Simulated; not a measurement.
# C₂H₃FO₂: one molecule under many settings

Aim: run C₂H₃FO₂ under a spread of inputs, and see what each costs and gives.

Method: the settings change from run to run; program: unnamed code, Gaussian basis.

### 1 The molecule

The geometry comes from an earlier relaxation with PBE0-D4 in a triple-zeta def2 set; it is a stationary point, not always the lowest conformer.

SMILES `O/C=C(\O)F`, 8 atoms, charge 0, spin multiplicity 1.

Atoms are counted from 1 here; the program's logs count them from 0.

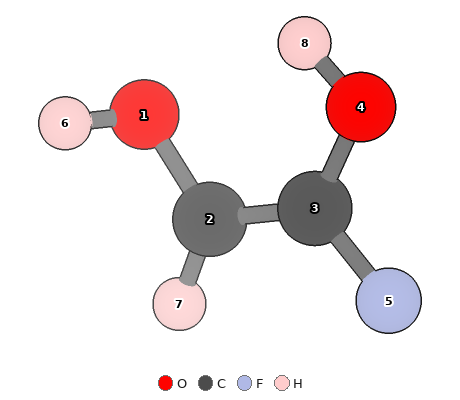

The geometry (oxygen red, carbon dark grey, fluorine light blue, hydrogen pink); atoms are numbered from 1 in the order of the file.

Coordinates:

```
O    -1.0348    0.5446    0.8325
C     0.1621    0.6774    0.1518
C     0.6796   -0.4210   -0.3852
O     0.1274   -1.6320   -0.3896
F     1.8572   -0.4322   -0.9763
H    -1.6850    1.1381    0.4461
H     0.6854    1.6237    0.1591
H    -0.6999   -1.5558    0.1058
```

### 2 PBEsol/def2-SVP

Options: charge -1, multiplicity 2, a point charge of 2.00 e beside it, D3(BJ) with three-body dispersion.

The input, in.yaml:

```yaml
crystal:
  periodic: [false, false, false]
  atoms:
    - {symbol: O, position_ang: [-1.034758, 0.544634, 0.832515]}
    - {symbol: C, position_ang: [0.162063, 0.677403, 0.151806]}
    - {symbol: C, position_ang: [0.679587, -0.421029, -0.385184]}
    - {symbol: O, position_ang: [0.127430, -1.631984, -0.389647]}
    - {symbol: F, position_ang: [1.857245, -0.432192, -0.976281]}
    - {symbol: H, position_ang: [-1.684998, 1.138136, 0.446132]}
    - {symbol: H, position_ang: [0.685439, 1.623722, 0.159144]}
    - {symbol: H, position_ang: [-0.699904, -1.555790, 0.105815]}
basis:
  gaussian: {orbitals: def2-SVP, point_charges: [{charge: 2.00, position_ang: [6.381, 0.638, -0.176]}]}
total_charge: -1
magnetization: {spin_polarized: true, initial_magnetization: 1}
hamiltonian: {xc: {name: PBEsol}, dispersion: d3bjatm}
output: {forces: true}
```

The run is started by

```
> dft run in.yaml --threads 2 --pin off --events-out ev --progress --plain --max-ram 4352MiB
```

Log:

```text
Functional definition: PBEsol
  name "PBEsol"
  cite "Perdew et al., Phys. Rev. Lett. 100, 136406 (2008) doi:10.1103/PhysRevLett.100.136406"
  cite "Perdew, Burke & Ernzerhof, Phys. Rev. Lett. 77, 3865 (1996) doi:10.1103/PhysRevLett.77.3865"
  parent pbesol
  exchange = pbesol_x
  correlation = pbesol_c
924 factors; their error is unknown
mean field evaluation 1: about -8883.1765 eV, gradient 3.1e1 eV
mean field evaluation 2: about -8871.0020 eV, gradient 5.5e1 eV
mean field evaluation 4: about -8886.9620 eV, gradient 1.2e1 eV
mean field evaluation 8: about -8887.8257 eV, gradient 9.1e-1 eV
mean field evaluation 16: about -8887.7851 eV, gradient 7.8e-3 eV
mean field evaluation 32: about -8887.7336 eV, gradient 2.2e0 eV
mean field -8887.78505734 eV, -326.6200765003 hartree, gradient 2.5e-5 eV, S^2 0.751061; 7 other end points of the search recorded, 0 dependent functions left out
the calculation of the forces begins
reference -8887.78508749 eV, -326.6200776083 hartree; 21, 20 occupied and 64, 65 virtual orbitals, 924 factors
Total energy: -8887.82582740 eV, -326.6215747721 hartree
Atom 0 at    -1.034758     0.544634     0.832515 Å, force     2.721036    -1.765021     0.919715 eV/Å
Atom 1 at     0.162063     0.677403     0.151806 Å, force    -0.917393    -0.552101     1.405282 eV/Å
Atom 2 at     0.679587    -0.421029    -0.385184 Å, force    -1.899040     0.050905    -0.131205 eV/Å
Atom 3 at     0.127430    -1.631984    -0.389647 Å, force     1.869140    -1.877374    -0.906529 eV/Å
Atom 4 at     1.857245    -0.432192    -0.976281 Å, force     2.546178    -0.059929    -1.123320 eV/Å
Atom 5 at    -1.684998     1.138136     0.446132 Å, force    -2.567242     2.496667    -1.332266 eV/Å
Atom 6 at     0.685439     1.623722     0.159144 Å, force     0.583393     1.425287     0.153820 eV/Å
Atom 7 at    -0.699904    -1.555790     0.105815 Å, force    -1.591150     0.346400     1.024623 eV/Å
Dipole moment:     0.188609    -0.538425    -0.236634 e Å
```

It took 3.1 s on 2 threads of Arm Neoverse V2, shared host.

Largest force 3.821 eV/Å, ⟨S²⟩ 0.751.

### 3 revPBE0/aug-cc-pVTZ

This run has charge +1, multiplicity 2, D3(BJ) dispersion, high accuracy.

in.yaml: that of step 2 with these lines changed.

```diff
@@ -12,6 +12,7 @@
 basis:
-  gaussian: {orbitals: def2-SVP, point_charges: [{charge: 2.00, position_ang: [6.381, 0.638, -0.176]}]}
-total_charge: -1
+  gaussian: {orbitals: aug-cc-pVTZ}
+total_charge: 1
 magnetization: {spin_polarized: true, initial_magnetization: 1}
-hamiltonian: {xc: {name: PBEsol}, dispersion: d3bjatm}
+hamiltonian: {xc: {name: revPBE0}, dispersion: d3bj}
+accuracy: high
 output: {forces: true}
```

The command is unchanged.

Log:

```text
Functional definition: revPBE0
  name "revPBE0"
  cite "Zhang & Yang, Phys. Rev. Lett. 80, 890 (1998) doi:10.1103/PhysRevLett.80.890"
  cite "Adamo & Barone, J. Chem. Phys. 110, 6158 (1999) doi:10.1063/1.478522"
  cite "Perdew, Burke & Ernzerhof, Phys. Rev. Lett. 77, 3865 (1996) doi:10.1103/PhysRevLett.77.3865"
  parameter a = 0.25
  parameter kappa = 1.245
  parameter beta = 0.06672455060314922
  exchange = (1 - a)*pbe_x(kappa = kappa, mu = beta*pi^2/3) + a*exact_x
  correlation = pbe_c(beta = beta)
4649 factors; integrals over basis functions are off by at most 2.9e-9 eV
mean field evaluation 1: about -8914.4669 eV, gradient 5.4e1 eV
mean field evaluation 2: about -8907.3735 eV, gradient 7.0e1 eV
mean field evaluation 4: about -8923.0237 eV, gradient 2.3e0 eV
mean field evaluation 8: about -8923.0822 eV, gradient 8.9e-2 eV
mean field evaluation 16: about -8923.0823 eV, gradient 5.1e-4 eV
mean field -8923.08234012 eV, -327.9172277168 hartree, gradient 1.7e-8 eV, S^2 0.753803; 0 other end points of the search recorded, 0 dependent functions left out
the calculation of the forces begins
reference -8923.08234510 eV, -327.9172279001 hartree; 20, 19 occupied and 279, 280 virtual orbitals, 4649 factors
Total energy: -8923.35666215 eV, -327.9273088656 hartree
Atom 0 at    -1.034758     0.544634     0.832515 Å, force     2.354746    -0.588026    -1.842909 eV/Å
Atom 1 at     0.162063     0.677403     0.151806 Å, force    -3.405671     3.236945     3.044270 eV/Å
Atom 2 at     0.679587    -0.421029    -0.385184 Å, force     2.788420    -6.476278    -2.504112 eV/Å
Atom 3 at     0.127430    -1.631984    -0.389647 Å, force     1.011225     2.706815     0.126413 eV/Å
Atom 4 at     1.857245    -0.432192    -0.976281 Å, force    -1.813795     0.540103     0.923888 eV/Å
Atom 5 at    -1.684998     1.138136     0.446132 Å, force    -0.360464     0.711635     0.362239 eV/Å
Atom 6 at     0.685439     1.623722     0.159144 Å, force    -0.043147     0.222868    -0.270601 eV/Å
Atom 7 at    -0.699904    -1.555790     0.105815 Å, force    -0.531314    -0.354061     0.160811 eV/Å
Dipole moment:    -0.574795     0.531802     0.136492 e Å
```

Run time: 57 s. Hardware: 2 threads of Arm Neoverse V2, shared host; peak memory 3 GiB.

Largest force 7.483 eV/Å, ⟨S²⟩ 0.754.

### 4 r2SCAN50/6-31G

This run has charge -1, multiplicity 2, relativity set to scalar, high accuracy.

in.yaml: that of step 3 with these lines changed.

```diff
@@ -12,6 +12,6 @@
 basis:
-  gaussian: {orbitals: aug-cc-pVTZ}
-total_charge: 1
+  gaussian: {orbitals: 6-31G}
+total_charge: -1
 magnetization: {spin_polarized: true, initial_magnetization: 1}
-hamiltonian: {xc: {name: revPBE0}, dispersion: d3bj}
+hamiltonian: {xc: {name: r2SCAN50}, pseudopotentials: {relativity: scalar}}
 accuracy: high
```

Same command.

Log:

```text
Functional definition: r2SCAN50
  name "r2SCAN50"
  cite "Bursch, Neugebauer, Ehlert & Grimme, J. Chem. Phys. 156, 134105 (2022) doi:10.1063/5.0086040"
  cite "Furness, Kaplan, Ning, Perdew & Sun, J. Phys. Chem. Lett. 11, 8208 (2020) doi:10.1021/acs.jpclett.0c02405"
  cite "Furness, Kaplan, Ning, Perdew & Sun, J. Phys. Chem. Lett. 11, 9248 (2020) doi:10.1021/acs.jpclett.0c03077"
  parent r2scan
  parameter a = 0.5
  parameter k0 = 0.174
  parameter k1 = 0.065
  parameter a1 = 4.9479
  exchange = (1 - a)*r2scan_x(k0 = k0, k1 = k1, a1 = a1) + a*exact_x
  correlation = r2scan_c
1219 factors; integrals over basis functions are off by at most 3.5e-9 eV
mean field evaluation 1: about -8921.3604 eV, gradient 2.4e1 eV
mean field evaluation 2: about -8920.1738 eV, gradient 3.1e1 eV
mean field evaluation 4: about -8924.4042 eV, gradient 2.2e0 eV
mean field evaluation 8: about -8924.4297 eV, gradient 1.9e-1 eV
mean field evaluation 16: about -8924.4325 eV, gradient 4.9e-2 eV
mean field evaluation 32: about -8924.4638 eV, gradient 8.6e-9 eV
mean field -8924.46377683 eV, -327.9679945797 hartree, gradient 1.5e-8 eV, S^2 0.773206; 4 other end points of the search recorded, 0 dependent functions left out
the calculation of the forces begins
reference -8924.46377729 eV, -327.9679945965 hartree; 21, 20 occupied and 30, 31 virtual orbitals, 1219 factors
Total energy: -8924.46377729 eV, -327.9679945965 hartree
Relativity: scalar
Atom 0 at    -1.034758     0.544634     0.832515 Å, force     1.597001    -1.023187     0.559079 eV/Å
Atom 1 at     0.162063     0.677403     0.151806 Å, force     0.615955     2.160231     2.530579 eV/Å
Atom 2 at     0.679587    -0.421029    -0.385184 Å, force    -0.839110     0.298211    -1.214407 eV/Å
Atom 3 at     0.127430    -1.631984    -0.389647 Å, force    -1.158203    -3.034224     0.521785 eV/Å
Atom 4 at     1.857245    -0.432192    -0.976281 Å, force     3.374019     0.025355    -1.892786 eV/Å
Atom 5 at    -1.684998     1.138136     0.446132 Å, force    -3.345513     1.802920    -1.081250 eV/Å
Atom 6 at     0.685439     1.623722     0.159144 Å, force    -0.145570    -0.153681     0.290119 eV/Å
Atom 7 at    -0.699904    -1.555790     0.105815 Å, force    -0.098579    -0.075625     0.286881 eV/Å
Dipole moment:     0.078414    -0.080072    -0.167701 e Å
```

It took 15 s on 2 threads of Arm Neoverse V2, shared host; peak memory 0.38 GiB.

Largest force 3.951 eV/Å, ⟨S²⟩ 0.773.

### 5 B97/aug-cc-pVDZ

This run has multiplicity 3, atoms shaken by 0.08 Å, density fitting with def2-universal-jkfit, relativity set to none.

The input, in.yaml:

```yaml
crystal:
  periodic: [false, false, false]
  atoms:
    - {symbol: O, position_ang: [-1.038401, 0.611404, 0.905168]}
    - {symbol: C, position_ang: [0.045797, 0.589024, 0.195591]}
    - {symbol: C, position_ang: [0.736434, -0.446442, -0.312517]}
    - {symbol: O, position_ang: [0.157761, -1.602741, -0.286402]}
    - {symbol: F, position_ang: [1.856960, -0.465144, -0.916263]}
    - {symbol: H, position_ang: [-1.641789, 1.130301, 0.335726]}
    - {symbol: H, position_ang: [0.678872, 1.621228, 0.232013]}
    - {symbol: H, position_ang: [-0.793327, -1.496675, 0.123680]}
basis:
  gaussian: {orbitals: aug-cc-pVDZ, fitting: {mean_field: def2-universal-jkfit}}
magnetization: {spin_polarized: true, initial_magnetization: 2}
hamiltonian: {xc: {name: B97}, pseudopotentials: {relativity: none}}
```

Launched as before.

Log:

```text
Functional definition: B97
  name "B97"
  cite "Becke, J. Chem. Phys. 107, 8554 (1997) doi:10.1063/1.475007"
  parameter cx = 0.1943
  parameter cx0 = 0.8094
  parameter cx1 = 0.5073
  parameter cx2 = 0.7481
  parameter css0 = 0.1737
  parameter css1 = 2.3487
  parameter css2 = -2.4868
  parameter cos0 = 0.9454
  parameter cos1 = 0.7471
  parameter cos2 = -4.5961
  exchange = spin_sum(e_x_unif_s*poly(b97_u_x, cx0, cx1, cx2)) + cx*exact_x
  correlation = spin_sum(e_c_pw_same_spin*poly(b97_u_same, css0, css1, css2))
      + integral(e_c_pw_opposite_spin*poly(b97_u_opposite, cos0, cos1, cos2))
435 factors; integrals over basis functions are off by at most 2.7e-1 eV
mean field evaluation 1: about -8918.9783 eV, gradient 4.0e1 eV
mean field evaluation 2: about -8908.7821 eV, gradient 6.3e1 eV
mean field evaluation 4: about -8925.6099 eV, gradient 5.6e0 eV
mean field evaluation 8: about -8925.7400 eV, gradient 6.9e-1 eV
mean field evaluation 16: about -8925.7470 eV, gradient 3.0e-3 eV
mean field evaluation 32: about -8925.6293 eV, gradient 1.9e0 eV
mean field -8925.74700861 eV, -328.0151524779 hartree, gradient 3.4e-5 eV, S^2 2.004375; 5 other end points of the search recorded, 0 dependent functions left out
reference -8925.74708287 eV, -328.0151552069 hartree; 21, 19 occupied and 121, 123 virtual orbitals, 435 factors
Total energy: -8925.74708287 eV, -328.0151552069 hartree
```

Wall time 19 s (2 threads of Arm Neoverse V2, shared host); peak memory 0.33 GiB.

⟨S²⟩ 2.004.

### 6 revPBE0/def2-SVPD

Set apart from the defaults: the search for lower states set to full.

The input, in.yaml:

```yaml
crystal:
  periodic: [false, false, false]
  atoms:
    - {symbol: O, position_ang: [-1.034758, 0.544634, 0.832515]}
    - {symbol: C, position_ang: [0.162063, 0.677403, 0.151806]}
    - {symbol: C, position_ang: [0.679587, -0.421029, -0.385184]}
    - {symbol: O, position_ang: [0.127430, -1.631984, -0.389647]}
    - {symbol: F, position_ang: [1.857245, -0.432192, -0.976281]}
    - {symbol: H, position_ang: [-1.684998, 1.138136, 0.446132]}
    - {symbol: H, position_ang: [0.685439, 1.623722, 0.159144]}
    - {symbol: H, position_ang: [-0.699904, -1.555790, 0.105815]}
basis:
  gaussian: {orbitals: def2-SVPD}
hamiltonian: {xc: {name: revPBE0}}
scf: {lower_state_search: full}
```

Same command.

Log:

```text
Functional definition: revPBE0
  name "revPBE0"
  cite "Zhang & Yang, Phys. Rev. Lett. 80, 890 (1998) doi:10.1103/PhysRevLett.80.890"
  cite "Adamo & Barone, J. Chem. Phys. 110, 6158 (1999) doi:10.1063/1.478522"
  cite "Perdew, Burke & Ernzerhof, Phys. Rev. Lett. 77, 3865 (1996) doi:10.1103/PhysRevLett.77.3865"
  parameter a = 0.25
  parameter kappa = 1.245
  parameter beta = 0.06672455060314922
  exchange = (1 - a)*pbe_x(kappa = kappa, mu = beta*pi^2/3) + a*exact_x
  correlation = pbe_c(beta = beta)
1085 factors; their error is unknown
mean field evaluation 1: about -8917.3283 eV, gradient 5.3e1 eV
mean field evaluation 2: about -8913.4928 eV, gradient 7.0e1 eV
mean field evaluation 4: about -8922.3252 eV, gradient 2.4e0 eV
mean field evaluation 8: about -8922.3429 eV, gradient 2.4e-1 eV
mean field evaluation 16: about -8917.3393 eV, gradient 5.3e1 eV
mean field -8922.34301429 eV, -327.8900579938 hartree, gradient 3.0e-5 eV, S^2 0.000000; 0 other end points of the search recorded, 0 dependent functions left out
reference -8922.34305750 eV, -327.8900595818 hartree; 20, 20 occupied and 113, 113 virtual orbitals, 1085 factors
Total energy: -8922.34305750 eV, -327.8900595818 hartree
```

Wall time 1.4 s (2 threads of Arm Neoverse V2, shared host).

### 7 r2SCANh/cc-pVTZ-DK

Options: D3(BJ) with three-body dispersion, high accuracy.

in.yaml: that of step 6 with these lines changed.

```diff
@@ -12,4 +12,4 @@
 basis:
-  gaussian: {orbitals: def2-SVPD}
-hamiltonian: {xc: {name: revPBE0}}
-scf: {lower_state_search: full}
+  gaussian: {orbitals: cc-pVTZ-DK}
+hamiltonian: {xc: {name: r2SCANh}, dispersion: d3bjatm}
+accuracy: high
```

Same command.

Log:

```text
Functional definition: r2SCANh
  name "r2SCANh"
  cite "Bursch, Neugebauer, Ehlert & Grimme, J. Chem. Phys. 156, 134105 (2022) doi:10.1063/5.0086040"
  cite "Furness, Kaplan, Ning, Perdew & Sun, J. Phys. Chem. Lett. 11, 8208 (2020) doi:10.1021/acs.jpclett.0c02405"
  cite "Furness, Kaplan, Ning, Perdew & Sun, J. Phys. Chem. Lett. 11, 9248 (2020) doi:10.1021/acs.jpclett.0c03077"
  parent r2scan
  parameter a = 0.1
  parameter k0 = 0.174
  parameter k1 = 0.065
  parameter a1 = 4.9479
  exchange = (1 - a)*r2scan_x(k0 = k0, k1 = k1, a1 = a1) + a*exact_x
  correlation = r2scan_c
3440 factors; integrals over basis functions are off by at most 9.2e-9 eV
mean field evaluation 1: about -8931.4901 eV, gradient 5.9e1 eV
mean field evaluation 2: about -8927.2955 eV, gradient 7.7e1 eV
mean field evaluation 4: about -8937.2767 eV, gradient 3.0e0 eV
mean field evaluation 8: about -8937.3796 eV, gradient 6.2e-1 eV
mean field evaluation 16: about -8937.3803 eV, gradient 1.8e-4 eV
mean field -8937.38029408 eV, -328.4426678335 hartree, gradient 6.2e-8 eV, S^2 0.000000; 0 other end points of the search recorded, 0 dependent functions left out
reference -8937.38029471 eV, -328.4426678566 hartree; 20, 20 occupied and 172, 172 virtual orbitals, 3440 factors
Total energy: -8937.41259253 eV, -328.4438547798 hartree
Relativity: scalar
```

It took 14 s on 2 threads of Arm Neoverse V2, shared host; peak memory 1.1 GiB.

### 8 BHLYP/def2-TZVPD

Options: atoms shaken by 0.15 Å.

The input, in.yaml:

```yaml
crystal:
  periodic: [false, false, false]
  atoms:
    - {symbol: O, position_ang: [-0.914938, 0.598005, 0.822915]}
    - {symbol: C, position_ang: [0.245815, 0.659753, 0.071299]}
    - {symbol: C, position_ang: [0.485470, -0.389845, -0.314429]}
    - {symbol: O, position_ang: [0.156715, -1.768319, -0.498383]}
    - {symbol: F, position_ang: [2.083167, -0.073789, -1.049444]}
    - {symbol: H, position_ang: [-2.045521, 1.120053, 0.521884]}
    - {symbol: H, position_ang: [0.574600, 1.793007, 0.108230]}
    - {symbol: H, position_ang: [-0.801620, -1.548468, -0.119674]}
basis:
  gaussian: {orbitals: def2-TZVPD}
hamiltonian: {xc: {name: BHLYP}}
output: {forces: true}
```

The command is unchanged.

Log:

```text
Functional definition: BHLYP
  name "BHLYP"
  cite "Becke, J. Chem. Phys. 98, 1372 (1993) doi:10.1063/1.464304"
  cite "Becke, Phys. Rev. A 38, 3098 (1988) doi:10.1103/PhysRevA.38.3098"
  cite "Lee, Yang & Parr, Phys. Rev. B 37, 785 (1988) doi:10.1103/PhysRevB.37.785"
  parameter a = 0.5
  exchange = (1 - a)*b88_x + a*exact_x
  correlation = lyp_c
1244 factors; their error is unknown
mean field evaluation 1: about -8920.1396 eV, gradient 5.4e1 eV
mean field evaluation 2: about -8918.2743 eV, gradient 6.8e1 eV
mean field evaluation 4: about -8925.6202 eV, gradient 3.3e0 eV
mean field evaluation 8: about -8925.6927 eV, gradient 5.3e-1 eV
mean field evaluation 16: about -8925.6931 eV, gradient 5.8e-4 eV
mean field -8925.69307228 eV, -328.0131703541 hartree, gradient 1.5e-5 eV, S^2 0.000000; 0 other end points of the search recorded, 0 dependent functions left out
the calculation of the forces begins
reference -8925.69326662 eV, -328.0131774960 hartree; 20, 20 occupied and 201, 201 virtual orbitals, 1244 factors
Total energy: -8925.69326662 eV, -328.0131774960 hartree
Atom 0 at    -0.914938     0.598005     0.822915 Å, force    -6.601731     1.530096     0.609222 eV/Å
Atom 1 at     0.245815     0.659753     0.071299 Å, force    -6.056052    17.899586     6.252448 eV/Å
Atom 2 at     0.485470    -0.389845    -0.314429 Å, force    10.338243   -16.944899    -9.533618 eV/Å
Atom 3 at     0.156715    -1.768319    -0.498383 Å, force    -2.714348     6.488658     2.418002 eV/Å
Atom 4 at     2.083167    -0.073789    -1.049444 Å, force    -3.815339    -1.373368     1.606402 eV/Å
Atom 5 at    -2.045521     1.120053     0.521884 Å, force     6.012423    -2.210099     0.660751 eV/Å
Atom 6 at     0.574600     1.793007     0.108230 Å, force     0.483477    -3.419864    -0.863739 eV/Å
Atom 7 at    -0.801620    -1.548468    -0.119674 Å, force     2.353326    -1.970110    -1.149468 eV/Å
Dipole moment:    -1.142037     0.370527     0.272043 e Å
```

Run time: 4.6 s. Hardware: 2 threads of Arm Neoverse V2, shared host; peak memory 0.53 GiB.

Largest force 22.020 eV/Å, dipole 5.91 D.

### 9 PBE/6-31G

Set apart from the defaults: multiplicity 3, atoms shaken by 0.15 Å, density fitting with cc-pVTZ-jkfit.

The input, in.yaml:

```yaml
crystal:
  periodic: [false, false, false]
  atoms:
    - {symbol: O, position_ang: [-1.181128, 0.537744, 0.835733]}
    - {symbol: C, position_ang: [0.051738, 0.671758, -0.059824]}
    - {symbol: C, position_ang: [0.908303, -0.738071, -0.260776]}
    - {symbol: O, position_ang: [-0.139597, -1.810654, -0.340216]}
    - {symbol: F, position_ang: [2.024313, -0.541350, -1.011984]}
    - {symbol: H, position_ang: [-1.684839, 1.161168, 0.297958]}
    - {symbol: H, position_ang: [0.753059, 1.607278, 0.281886]}
    - {symbol: H, position_ang: [-0.821033, -1.358147, 0.337188]}
basis:
  gaussian: {orbitals: 6-31G, fitting: {mean_field: cc-pVTZ-jkfit}}
magnetization: {spin_polarized: true, initial_magnetization: 2}
hamiltonian: {xc: {name: PBE}}
```

Launched as before.

Log:

```text
Functional definition: PBE
  name "PBE"
  cite "Perdew, Burke & Ernzerhof, Phys. Rev. Lett. 77, 3865 (1996) doi:10.1103/PhysRevLett.77.3865"
  parent pbe
  parameter kappa = 0.804
  parameter beta = 0.06672455060314922
  exchange = pbe_x(kappa = kappa, mu = beta*pi^2/3)
  correlation = pbe_c(beta = beta)
485 factors; integrals over basis functions are off by at most 5.3e-3 eV
mean field evaluation 1: about -8910.7386 eV, gradient 3.8e1 eV
mean field evaluation 2: about -8880.8349 eV, gradient 9.2e1 eV
mean field evaluation 4: about -8915.8902 eV, gradient 4.3e0 eV
mean field evaluation 8: about -8915.9593 eV, gradient 9.5e-2 eV
mean field evaluation 16: about -8915.9561 eV, gradient 4.8e-5 eV
mean field -8915.95606905 eV, -327.6553420854 hartree, gradient 4.8e-5 eV, S^2 2.003051; 0 other end points of the search recorded, 0 dependent functions left out
reference -8915.95608752 eV, -327.6553427642 hartree; 21, 19 occupied and 30, 32 virtual orbitals, 485 factors
Total energy: -8915.95608752 eV, -327.6553427642 hartree
```

It took 0.75 s on 2 threads of Arm Neoverse V2, shared host.

⟨S²⟩ 2.003.

[end of part 1 of 2]
